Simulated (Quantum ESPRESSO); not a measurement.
# GaP (F-43m): a volume series of phonon spectra

Wanted: mode Grüneisen parameters of GaP and a free-energy fit over volumes.

Experimental results on record:
- volume expansion coefficient 15.9 1e-6/K, heat capacity C_P per formula unit 44.2 J/mol/K and bulk modulus 88.7 GPa near room temperature (given in “High-Throughput Prediction of Finite-Temperature Properties using the Quasi-Harmonic Approximation”, 2016, arXiv:1603.06924)

Program: Quantum ESPRESSO 7.5. Level of theory: DFT LDA, scalar-relativistic, plane waves, PseudoDojo norm-conserving pseudopotentials. Results are calculated unless marked as measured.

### Step 1. Set-up

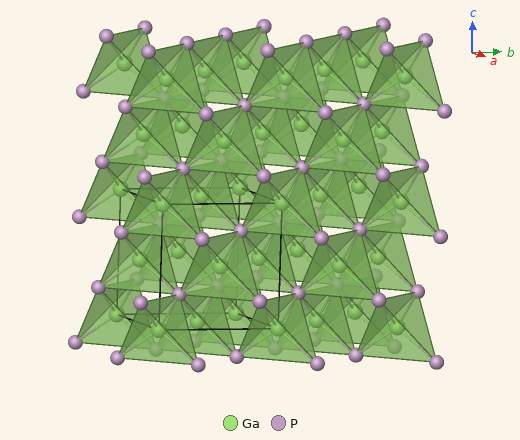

The starting structure, seen slightly off an axis (gallium green, phosphorus pink). 1×2×2 cells are drawn. This picture shows the conventional cell, with its axes. Some periodic images of atoms are drawn too.

### Step 2. A first coarse run

A cheap single point shows whether the cell is a metal or an insulator and how far it is from rest; that sets the k-mesh and the occupations of what follows.

Input file probe.in:

```
 &control
    calculation='scf',
    prefix='x',
    outdir='./tmp',
    pseudo_dir='./pseudo',
    tprnfor=.true.,
    tstress=.true.,
    verbosity='high',
 /
 &system
    ibrav=0,
    nat=2,
    ntyp=2,
    ecutwfc=80.0,
    occupations='smearing',
    smearing='gaussian',
    degauss=0.01,
 /
 &electrons
    conv_thr=1.0d-07,
    mixing_beta=0.7,
    electron_maxstep=100,
 /
ATOMIC_SPECIES
 Ga     69.7230  Ga.upf
 P      30.9738  P.upf
CELL_PARAMETERS angstrom
     0.000000000    2.725250000    2.725250000
     2.725250000    0.000000000    2.725250000
     2.725250000    2.725250000    0.000000000
ATOMIC_POSITIONS crystal
 Ga     0.000000000   0.000000000   0.000000000
 P      0.250000000   0.250000000   0.250000000
K_POINTS automatic
 6 6 6 0 0 0
```

Command:

```bash
OMP_NUM_THREADS=1 mpirun -n 4 pw.x -nk 4 -in probe.in > probe.out
```

Output:

```text
Program PWSCF v.7.5

     This program is part of the open-source Quantum ESPRESSO suite
     for quantum simulation of materials; please cite
         "P. Giannozzi et al., J. Phys.:Condens. Matter 21 395502 (2009);
         "P. Giannozzi et al., J. Phys.:Condens. Matter 29 465901 (2017);
         "P. Giannozzi et al., J. Chem. Phys. 152 154105 (2020);
     in publications or presentations arising from this work. More details at

     Message from routine setup:
     using ibrav=0 with symmetry is DISCOURAGED, use correct ibrav instead

     G-vector sticks info
     --------------------
     sticks:   dense  smooth     PW     G-vecs:    dense   smooth      PW
     Sum        1159    1159    349                26469    26469    4279

     Using Slab Decomposition

     bravais-lattice index     =            0
     lattice parameter (alat)  =       7.2832  a.u.
     unit-cell volume          =     273.1780 (a.u.)^3
     number of atoms/cell      =            2
     number of atomic types    =            2
     number of electrons       =        18.00
     number of Kohn-Sham states=           13
     kinetic-energy cutoff     =      80.0000  Ry
     charge density cutoff     =     320.0000  Ry
     scf convergence threshold =      1.0E-07
     mixing beta               =       0.7000
     number of iterations used =            8  plain     mixing
     Exchange-correlation= SLA  PW   NOGX NOGC
                           (   1   4   0   0   0   0   0)

     celldm(1)=   7.283166  celldm(2)=   0.000000  celldm(3)=   0.000000
     celldm(4)=   0.000000  celldm(5)=   0.000000  celldm(6)=   0.000000

     crystal axes: (cart. coord. in units of alat)
               a(1) = (   0.000000   0.707107   0.707107 )
               a(2) = (   0.707107   0.000000   0.707107 )
               a(3) = (   0.707107   0.707107   0.000000 )

     reciprocal axes: (cart. coord. in units 2 pi/alat)
               b(1) = ( -0.707107  0.707107  0.707107 )
               b(2) = (  0.707107 -0.707107  0.707107 )
               b(3) = (  0.707107  0.707107 -0.707107 )

     PseudoPot. # 1 for Ga read from file:
     ./pseudo/Ga.upf
     Pseudo is Norm-conserving + core correction, Zval = 13.0
     Using radial grid of 1858 points,  6 beta functions with:
                l(1) =   0
                l(2) =   0
                l(3) =   1
                l(4) =   1
                l(5) =   2
                l(6) =   2

     PseudoPot. # 2 for P  read from file:
     ./pseudo/P.upf
     Pseudo is Norm-conserving + core correction, Zval =  5.0
     Using radial grid of 1298 points,  6 beta functions with:
                l(1) =   0
                l(2) =   0
                l(3) =   1
                l(4) =   1
                l(5) =   2
                l(6) =   2

     atomic species   valence    mass     pseudopotential
     Ga               13.00    69.72300     Ga( 1.00)
     P                 5.00    30.97380     P ( 1.00)

     24 Sym. Ops. (no inversion) found

                                    s                        frac. trans.

      isym =  1     identity

 cryst.   s( 1) = (     1          0          0      )
                  (     0          1          0      )
                  (     0          0          1      )

 cart.    s( 1) = (  1.0000000 -0.0000000  0.0000000 )
                  ( -0.0000000  1.0000000  0.0000000 )
                  ( -0.0000000  0.0000000  1.0000000 )

      isym =  2     180 deg rotation - cart. axis [0,0,1]

 cryst.   s( 2) = (     0          1         -1      )
                  (     1          0         -1      )
                  (     0          0         -1      )

 cart.    s( 2) = ( -1.0000000  0.0000000  0.0000000 )
                  (  0.0000000 -1.0000000  0.0000000 )
                  (  0.0000000 -0.0000000  1.0000000 )

      isym =  3     180 deg rotation - cart. axis [0,1,0]

 cryst.   s( 3) = (     0         -1          1      )
                  (     0         -1          0      )
                  (     1         -1          0      )

 cart.    s( 3) = ( -1.0000000 -0.0000000 -0.0000000 )
                  (  0.0000000  1.0000000 -0.0000000 )
                  (  0.0000000  0.0000000 -1.0000000 )

      isym =  4     180 deg rotation - cart. axis [1,0,0]

 cryst.   s( 4) = (    -1          0          0      )
                  (    -1          0          1      )
                  (    -1          1          0      )

 cart.    s( 4) = (  1.0000000  0.0000000 -0.0000000 )
                  ( -0.0000000 -1.0000000 -0.0000000 )
                  ( -0.0000000 -0.0000000 -1.0000000 )

      isym =  5     120 deg rotation - cart. axis [-1,-1,-1]

 cryst.   s( 5) = (     0          0          1      )
[...]
cart.    s( 5) = (  0.0000000  1.0000000 -0.0000000 )
[...]
isym =  6     120 deg rotation - cart. axis [-1,1,1]

 cryst.   s( 6) = (     1         -1          0      )
[...]
cart.    s( 6) = ( -0.0000000 -1.0000000 -0.0000000 )
[...]
isym =  7     120 deg rotation - cart. axis [1,1,-1]

 cryst.   s( 7) = (    -1          1          0      )
[...]
cart.    s( 7) = ( -0.0000000  1.0000000  0.0000000 )
[...]
isym =  8     120 deg rotation - cart. axis [1,-1,1]

 cryst.   s( 8) = (     0          0         -1      )
[...]
cart.    s( 8) = (  0.0000000 -1.0000000  0.0000000 )
[...]
isym =  9     120 deg rotation - cart. axis [1,1,1]

 cryst.   s( 9) = (     0          1          0      )
[...]
cart.    s( 9) = ( -0.0000000  0.0000000  1.0000000 )
[...]
isym = 10     120 deg rotation - cart. axis [-1,1,-1]

 cryst.   s(10) = (    -1          0          1      )
[...]
cart.    s(10) = (  0.0000000 -0.0000000  1.0000000 )
[...]
isym = 11     120 deg rotation - cart. axis [1,-1,-1]

 cryst.   s(11) = (     1          0         -1      )
[...]
cart.    s(11) = (  0.0000000  0.0000000 -1.0000000 )
[...]
isym = 12     120 deg rotation - cart. axis [-1,-1,1]

 cryst.   s(12) = (     0         -1          0      )
[...]
cart.    s(12) = ( -0.0000000 -0.0000000 -1.0000000 )
[...]
isym = 13     inv. 180 deg rotation - cart. axis [1,1,0]

 cryst.   s(13) = (     1          0         -1      )
[...]
cart.    s(13) = (  0.0000000 -1.0000000  0.0000000 )
[...]
1.0000   0.0000   0.0000   0.0000   0.0000

          k = 0.2357 0.0000-0.0000 (  3315 PWs)   bands (ev):

    -7.3631  -7.3132  -7.3132  -7.2380  -7.2253  -4.6797   5.0472   6.3504
     6.3504  10.0213  10.9953  12.6897  12.6897

     occupation numbers
     1.0000   1.0000   1.0000   1.0000   1.0000   1.0000   1.0000   1.0000
     1.0000   0.0000   0.0000   0.0000   0.0000

          k = 0.3536 0.1179-0.1179 (  3312 PWs)   bands (ev):

    -7.3918  -7.3023  -7.2989  -7.2416  -7.2209  -3.9142   2.8595   5.5345
     5.7906  10.0408  11.4903  13.0158  13.4685

     occupation numbers
     1.0000   1.0000   1.0000   1.0000   1.0000   1.0000   1.0000   1.0000
     1.0000   0.0000   0.0000   0.0000   0.0000

          k =-0.2357-0.4714 0.4714 (  3293 PWs)   bands (ev):

    -7.4083  -7.2995  -7.2932  -7.2348  -7.2211  -2.9293   0.9697   4.7549
     5.7252   9.9660  11.9288  13.1495  14.5245

     occupation numbers
     1.0000   1.0000   1.0000   1.0000   1.0000   1.0000   1.0000   1.0000
     1.0000   0.0000   0.0000   0.0000   0.0000

          k =-0.1179-0.3536 0.3536 (  3300 PWs)   bands (ev):

    -7.4010  -7.3014  -7.2979  -7.2297  -7.2275  -3.2199   1.4628   4.5263
     6.1718  10.2003  12.1283  12.7363  14.6286

     occupation numbers
     1.0000   1.0000   1.0000   1.0000   1.0000   1.0000   1.0000   1.0000
     1.0000   0.0000   0.0000   0.0000   0.0000

          k = 0.0000-0.2357 0.2357 (  3309 PWs)   bands (ev):

[...]
occupation numbers
[...]
k = 0.4714 0.0000-0.0000 (  3302 PWs)   bands (ev):

[...]
occupation numbers
[...]
k =-0.1179-0.5893 0.5893 (  3302 PWs)   bands (ev):

[...]
occupation numbers
[...]
k =-0.0000-0.4714 0.4714 (  3298 PWs)   bands (ev):

[...]
occupation numbers
[...]
k =-0.7071 0.0000 0.0000 (  3306 PWs)   bands (ev):

    -7.4408  -7.2662  -7.2643  -7.2643  -7.2092  -2.1527   0.5130   4.6594
     4.6594   8.8685   9.0477  17.7939  17.7940

     occupation numbers
     1.0000   1.0000   1.0000   1.0000   1.0000   1.0000   1.0000   1.0000
     1.0000   0.0000   0.0000   0.0000   0.0000

          k =-0.2357-0.4714 0.7071 (  3301 PWs)   bands (ev):

    -7.4102  -7.2950  -7.2838  -7.2448  -7.2200  -3.0623   1.7304   4.0835
     5.2930  10.8794  11.5492  12.4659  15.3279

     occupation numbers
     1.0000   1.0000   1.0000   1.0000   1.0000   1.0000   1.0000   1.0000
     1.0000   0.0000   0.0000   0.0000   0.0000

          k =-0.1179-0.3536 0.5893 (  3308 PWs)   bands (ev):

    -7.4158  -7.2951  -7.2772  -7.2415  -7.2231  -2.3958   0.8809   3.6262
     4.8600  11.1655  11.7896  13.5992  15.0601

     occupation numbers
     1.0000   1.0000   1.0000   1.0000   1.0000   1.0000   1.0000   1.0000
     1.0000   0.0000   0.0000   0.0000   0.0000

          k =-0.7071 0.2357 0.0000 (  3306 PWs)   bands (ev):

    -7.4267  -7.2838  -7.2694  -7.2511  -7.2177  -2.0823   0.6610   3.9508
     4.0577  10.7194  10.8955  14.7860  14.8127

     occupation numbers
     1.0000   1.0000   1.0000   1.0000   1.0000   1.0000   1.0000   1.0000
     1.0000   0.0000   0.0000   0.0000   0.0000

     the Fermi energy is     8.2343 ev

!    total energy              =    -166.69658619 Ry
     estimated scf accuracy    <          6.0E-09 Ry
     smearing contrib. (-TS)   =      -0.00000000 Ry
     internal energy E=F+TS    =    -166.69658619 Ry

     The total energy is F=E-TS. E is the sum of the following terms:
     one-electron contribution =     -77.17999735 Ry
     hartree contribution      =      52.22856069 Ry
     xc contribution           =     -45.26752563 Ry
     ewald contribution        =     -96.47762389 Ry

     convergence has been achieved in   6 iterations

     Forces acting on atoms (cartesian axes, Ry/au):

     atom    1 type  1   force =     0.00000000   -0.00000000   -0.00000000
     atom    2 type  2   force =    -0.00000000    0.00000000    0.00000000
     The non-local contrib.  to forces
     atom    1 type  1   force =    -0.00000000   -0.00000000    0.00000000
     atom    2 type  2   force =     0.00000000   -0.00000000    0.00000000
     The ionic contribution  to forces
     atom    1 type  1   force =     0.00000000    0.00000000    0.00000000
     atom    2 type  2   force =     0.00000000   -0.00000000    0.00000000
     The local contribution  to forces
     atom    1 type  1   force =     0.00000000    0.00000000    0.00000000
     atom    2 type  2   force =    -0.00000000   -0.00000000   -0.00000000
     The core correction contribution to forces
     atom    1 type  1   force =     0.00000000    0.00000000    0.00000000
     atom    2 type  2   force =    -0.00000000    0.00000000   -0.00000000
     The Hubbard contrib.    to forces
     atom    1 type  1   force =     0.00000000    0.00000000    0.00000000
     atom    2 type  2   force =     0.00000000    0.00000000    0.00000000
     The SCF correction term to forces
     atom    1 type  1   force =    -0.00000000    0.00000000    0.00000000
     atom    2 type  2   force =     0.00000000   -0.00000000   -0.00000000

     Total force =     0.000000     Total SCF correction =     0.000000

     Computing stress (Cartesian axis) and pressure

          total   stress  (Ry/bohr**3)                   (kbar)     P=      -29.11
  -0.00019786  -0.00000000  -0.00000000          -29.11       -0.00       -0.00
  -0.00000000  -0.00019786   0.00000000           -0.00      -29.11        0.00
   0.00000000   0.00000000  -0.00019786            0.00        0.00      -29.11

     kinetic stress (kbar)  46718.91     -0.00      0.00
                               -0.00  46718.91     -0.00
                                0.00     -0.00  46718.91

     local   stress (kbar)  -2224.24     -0.00      0.00
                               -0.00  -2224.24      0.00
                                0.00      0.00  -2224.24

     nonloc. stress (kbar) -30993.97      0.00      0.00
                                0.00 -30993.97     -0.00
                                0.00     -0.00 -30993.97

     hartree stress (kbar)   9374.95      0.00      0.00
                                0.00   9374.95      0.00
                                0.00      0.00   9374.95

     exc-cor stress (kbar)   7507.26      0.00      0.00
                                0.00   7507.26      0.00
                                0.00      0.00   7507.26

     corecor stress (kbar) -13094.42     -0.00     -0.00
                               -0.00 -13094.42     -0.00
                               -0.00     -0.00 -13094.42

     ewald   stress (kbar) -17317.59      0.00     -0.00
                                0.00 -17317.59      0.00
                               -0.00      0.00 -17317.59

     hubbard stress (kbar)      0.00      0.00      0.00
                                0.00      0.00      0.00
                                0.00      0.00      0.00

     DFT-D   stress (kbar)      0.00      0.00      0.00
[...]
XDM     stress (kbar)      0.00      0.00      0.00
[...]
dft-nl  stress (kbar)      0.00      0.00      0.00
                                0.00      0.00      0.00
                                0.00      0.00      0.00

     TS-vdW  stress (kbar)      0.00      0.00      0.00
                                0.00      0.00      0.00
                                0.00      0.00      0.00

     MDB     stress (kbar)      0.00      0.00      0.00
                                0.00      0.00      0.00
                                0.00      0.00      0.00

     3D-RISM stress (kbar)      0.00      0.00      0.00
                                0.00      0.00      0.00
                                0.00      0.00      0.00

     Writing all to output data dir ./tmp/x.save/ :
     XML data file, charge density, pseudopotentials, collected wavefunctions

   JOB DONE.
```

Elapsed: 3 s, on 4 MPI ranks of Arm Neoverse V2, shared host; 12 s of CPU time.

Numbers from this step:

```yaml
volume_per_atom: 20.24 Å³
pressure: -2.911 GPa
gap_on_the_k_mesh: 1.498 eV
```

The start is under -2.9 GPa at this level and looks like an insulator or semiconductor on this mesh.

(Part 1 of 8 ends here.)

[Logs are printed without paths, hosts, clocks, repeated set-up lines and the standing remarks that a program may print on its own settings, such as how far it seeks lower states.]

[Hosts, paths, dates, database ids (printed as entryN), source tags and the programs' standing remarks are cut or masked in the printed files.]

[A step with changed settings may run another functional than the one named; its input shows which.]

[Pressures of single members of a volume series are the stress at the run's cutoff; with an incomplete basis they can lie off −dE/dV of the same runs, and they are not shown converged.]
